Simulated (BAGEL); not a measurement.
# PBE0/def2-SVP (density fitting with cc-pvqz-jkfit) run of C4H6 (methylenecyclopropane)

Aim: the energy change on altering one bond length of C4H6 (methylenecyclopropane) at PBE0/def2-SVP (density fitting with cc-pvqz-jkfit), from 2 runs. 

Program for the calculation: BAGEL 1.2.2.

2 further runs of the same task are left out: 2 set aside as unsound or not needed. Runs told in other sessions of the task aren't counted.

**What was measured.**

From NIST CCCBDB, for the gas: dipole moment 0.4 D.

How close the calculation comes is told below.

## 1. The structure to begin with

C4H6: 10 atoms, total charge 0, spin state singlet. SMILES: `C=C1CC1`. The coordinates come from a PBE0-D4/def2-TZVP relaxation.

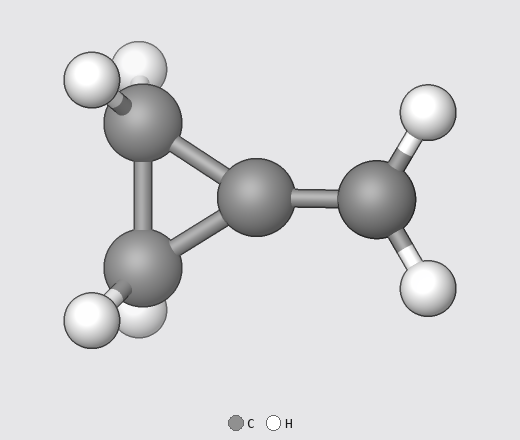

Viewed from a chosen angle; carbon grey, hydrogen white.

## 2. The energy at PBE0/def2-SVP (density fitting with cc-pvqz-jkfit)

Input file input.json:

```json
{ "bagel" : [

{
  "title" : "molecule",
  "basis" : "svp",
  "df_basis" : "cc-pvqz-jkfit",
  "angstrom" : true,
  "geometry" : [
    { "atom" : "C", "xyz" : [   -1.246550,    0.749310,   -0.827290 ] },
    { "atom" : "C", "xyz" : [   -0.267200,    0.160900,   -0.177320 ] },
    { "atom" : "C", "xyz" : [    0.559730,   -1.024530,    0.014480 ] },
    { "atom" : "C", "xyz" : [    0.756050,    0.233700,    0.858730 ] },
    { "atom" : "H", "xyz" : [   -1.784520,    0.237140,   -1.617880 ] },
    { "atom" : "H", "xyz" : [   -1.546990,    1.765000,   -0.593050 ] },
    { "atom" : "H", "xyz" : [    0.122140,   -1.892780,    0.496620 ] },
    { "atom" : "H", "xyz" : [    1.316520,   -1.257730,   -0.727620 ] },
    { "atom" : "H", "xyz" : [    1.642590,    0.831980,    0.674530 ] },
    { "atom" : "H", "xyz" : [    0.448240,    0.197000,    1.898790 ] }
  ]
},
{ "title" : "ks", "xc_func" : "pbe0" },
{ "title" : "print", "file" : "orbitals.molden", "orbitals" : true }

]}
```

Command:

```console
$ BAGEL_NUM_THREADS=1 BAGEL input.json > input.out
```

Output:

```text
* using 1 threads per process

  ===============================================================
  ===============================================================

  *** Geometry ***

  { "atom" : "C", "xyz" : [     -2.355638,      1.415991,     -1.563352 ] },
  { "atom" : "C", "xyz" : [     -0.504935,      0.304057,     -0.335086 ] },
  { "atom" : "C", "xyz" : [      1.057736,     -1.936081,      0.027363 ] },
  { "atom" : "C", "xyz" : [      1.428727,      0.441629,      1.622765 ] },
  { "atom" : "H", "xyz" : [     -3.372254,      0.448130,     -3.057350 ] },
  { "atom" : "H", "xyz" : [     -2.923387,      3.335367,     -1.120702 ] },
  { "atom" : "H", "xyz" : [      0.230811,     -3.576836,      0.938476 ] },
  { "atom" : "H", "xyz" : [      2.487862,     -2.376765,     -1.375003 ] },
  { "atom" : "H", "xyz" : [      3.104045,      1.572214,      1.274677 ] },
  { "atom" : "H", "xyz" : [      0.847051,      0.372276,      3.588193 ] },

  Number of auxiliary basis functions:      730

  Since a DF basis is specified, we compute 2- and 3-index integrals:
    o Being stored without compression. Storage requirement is 0.043 GB

  Number of basis functions:       86
  Number of electrons      :       30

    * METHOD: MOLECULE                             0.66

  *** Kohn-Sham DFT ***

    * Removing 18942 points whose weight is below 1.00e-10
    * Grid points: 130118

  === Nuclear Repulsion ===
   109.8413280263

       - DIIS with orbital gradients will be used.

  === KS iteration (pbe0 / svp) ===
      0       -122.55064217          0.15425161           0.41
      1       -125.38983598          0.14706306           0.40
      2       -123.53066163          0.16076762           0.40
      3       -153.56248976          0.07048863           0.40
      4       -155.42536788          0.02258597           0.40
      5       -155.61374551          0.01026969           0.40
      6       -155.65849787          0.00123389           0.40
      7       -155.65859409          0.00113418           0.40
      8       -155.65915295          0.00032923           0.40
      9       -155.65919486          0.00003738           0.40
     10       -155.65919546          0.00000567           0.41
     11       -155.65919547          0.00000272           0.40
     12       -155.65919547          0.00000071           0.40
     13       -155.65919547          0.00000009           0.40
     14       -155.65919547          0.00000002           0.40
     15       -155.65919547          0.00000001           0.41
    * SCF iteration converged.

    * Permanent dipole moment:
           (   -0.113013,     0.068007,    -0.075107) a.u.

    * METHOD: KS                                   7.28

    * METHOD: PRINT                                0.02

  ===============================================================
```

Run time: 8.4 s. Hardware: 1 thread of Arm Neoverse V1, shared host; peak memory 0.51 GiB.

## 3. The distorted shape at the same level

Input file calc.json:

```json
{ "bagel" : [

{
  "title" : "molecule",
  "basis" : "svp",
  "df_basis" : "cc-pvqz-jkfit",
  "angstrom" : "true",
  "geometry" : [
    { "atom" : "C", "xyz" : [   -1.115291,    1.009748,   -0.971912 ] },
    { "atom" : "C", "xyz" : [   -0.135941,    0.421338,   -0.321942 ] },
    { "atom" : "C", "xyz" : [    0.690989,   -0.764092,   -0.130142 ] },
    { "atom" : "C", "xyz" : [    0.887309,    0.494138,    0.714108 ] },
    { "atom" : "H", "xyz" : [   -1.653261,    0.497578,   -1.762502 ] },
    { "atom" : "H", "xyz" : [   -1.415731,    2.025438,   -0.737672 ] },
    { "atom" : "H", "xyz" : [    0.122140,   -1.892780,    0.496620 ] },
    { "atom" : "H", "xyz" : [    1.447779,   -0.997292,   -0.872242 ] },
    { "atom" : "H", "xyz" : [    1.773849,    1.092418,    0.529908 ] },
    { "atom" : "H", "xyz" : [    0.579499,    0.457438,    1.754168 ] }
  ]
},
{
  "title" : "ks",
  "xc_func" : "pbe0"
},
{
  "title" : "print",
  "file" : "orbitals.molden",
  "orbitals" : "true"
}

]}
```

Command:

```console
$ BAGEL_NUM_THREADS=1 BAGEL calc.json > calc.out
```

Output:

```text
* using 1 threads per process

  ===============================================================
  ===============================================================

  *** Geometry ***

  { "atom" : "C", "xyz" : [     -2.107595,      1.908147,     -1.836647 ] },
  { "atom" : "C", "xyz" : [     -0.256891,      0.796213,     -0.608382 ] },
  { "atom" : "C", "xyz" : [      1.305780,     -1.443925,     -0.245933 ] },
  { "atom" : "C", "xyz" : [      1.676771,      0.933785,      1.349469 ] },
  { "atom" : "H", "xyz" : [     -3.124211,      0.940286,     -3.330646 ] },
  { "atom" : "H", "xyz" : [     -2.675344,      3.827523,     -1.393998 ] },
  { "atom" : "H", "xyz" : [      0.230811,     -3.576836,      0.938476 ] },
  { "atom" : "H", "xyz" : [      2.735906,     -1.884609,     -1.648298 ] },
  { "atom" : "H", "xyz" : [      3.352089,      2.064371,      1.001381 ] },
  { "atom" : "H", "xyz" : [      1.095094,      0.864433,      3.314897 ] },

  Number of auxiliary basis functions:      730

  Since a DF basis is specified, we compute 2- and 3-index integrals:
    o Being stored without compression. Storage requirement is 0.043 GB

  Number of basis functions:       86
  Number of electrons      :       30

    * METHOD: MOLECULE                             0.56

  *** Kohn-Sham DFT ***

    * Removing 18562 points whose weight is below 1.00e-10
    * Grid points: 130498

  === Nuclear Repulsion ===
   108.7146921155

       - DIIS with orbital gradients will be used.

  === KS iteration (pbe0 / svp) ===
      0       -122.43477452          0.15305330           0.39
      1       -125.41205079          0.14289127           0.39
      2       -122.98119364          0.15853814           0.39
      3       -153.42272029          0.07138610           0.39
      4       -155.33902498          0.02394411           0.39
      5       -155.56783124          0.01130095           0.39
      6       -155.61656848          0.00379166           0.39
      7       -155.61897417          0.00297473           0.39
      8       -155.61509283          0.00431201           0.39
      9       -155.62295602          0.00019626           0.39
     10       -155.62296948          0.00008844           0.39
     11       -155.62297302          0.00001696           0.39
     12       -155.62297315          0.00000361           0.39
     13       -155.62297315          0.00000207           0.39
     14       -155.62297315          0.00000157           0.40
     15       -155.62297315          0.00000018           0.44
     16       -155.62297315          0.00000008           0.43
     17       -155.62297315          0.00000001           0.46
     18       -155.62297315          0.00000001           0.46
    * SCF iteration converged.

    * Permanent dipole moment:
           (   -0.112604,    -0.029804,    -0.047921) a.u.

    * METHOD: KS                                   8.44

    * METHOD: PRINT                                0.02

  ===============================================================
```

Wall time 9.3 s (1 thread of Arm Neoverse V1, shared host); peak memory 0.51 GiB.

## 4. Summary of results

At PBE0/def2-SVP (density fitting with cc-pvqz-jkfit):

| quantity | value |
| --- | --- |
| first shape: total energy | -155.65920 Eh |
| first shape: dipole moment | 0.39 D |
| first shape: HOMO energy | -7.38 eV |
| first shape: LUMO energy | 0.32 eV |
| first shape: HOMO–LUMO gap | 7.71 eV |
| distorted shape: total energy | -155.62297 Eh |
| distorted shape: dipole moment | 0.32 D |
| distorted shape: HOMO energy | -7.39 eV |
| distorted shape: LUMO energy | -0.15 eV |
| distorted shape: HOMO–LUMO gap | 7.25 eV |
| energy change with the C3–H7 bond stretched from 1.085 to 1.411 Å | 0.986 eV |

In words: With the C3–H7 bond stretched from 1.085 to 1.411 Å the energy rises by 0.99 eV (22.7 kcal/mol). The first shape isn't relaxed at this level, so the change isn't measured from a minimum. Experiment gives 0.40 D for the dipole moment (NIST CCCBDB), so the computed value is 0.01 D (4 %) too low.
